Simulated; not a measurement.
# Counting the atoms in a cell of OsO₂

OsO₂, tetragonal, space group P4₂/mnm (No. 136), with a = 4.510 Å and c = 3.205 Å. Cell and atoms were relaxed with PBE.

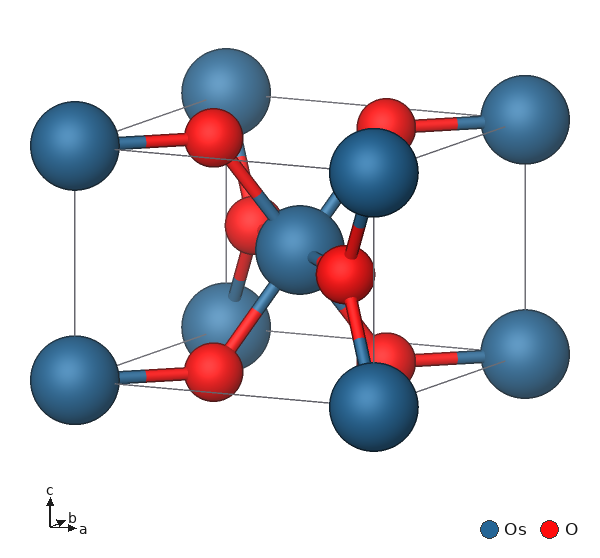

The picture shows more atoms than one cell owns: a corner is shared by eight cells, an edge by four and a face by two. That gives:

```
element        place  drawn  share of each  atoms
     Os  at a corner      8            1/8      1
     Os       inside      1              1      1
      O    on a face      4            1/2      2
      O       inside      2              1      2
```

So the cell holds 2 Os and 4 O, which is two formula units of OsO₂.

Its volume is 65.18 Å³ and the atoms in it weigh 444.46 u, so the density is 444.46 × 1.6605 / 65.18 = 11.32 g/cm³.

Run time: 51 s on 1 thread of Arm Neoverse V2, shared host (cell relaxation, PBE, OsO2, 6 atoms, k-mesh 9×9×12, cutoff 420 eV).
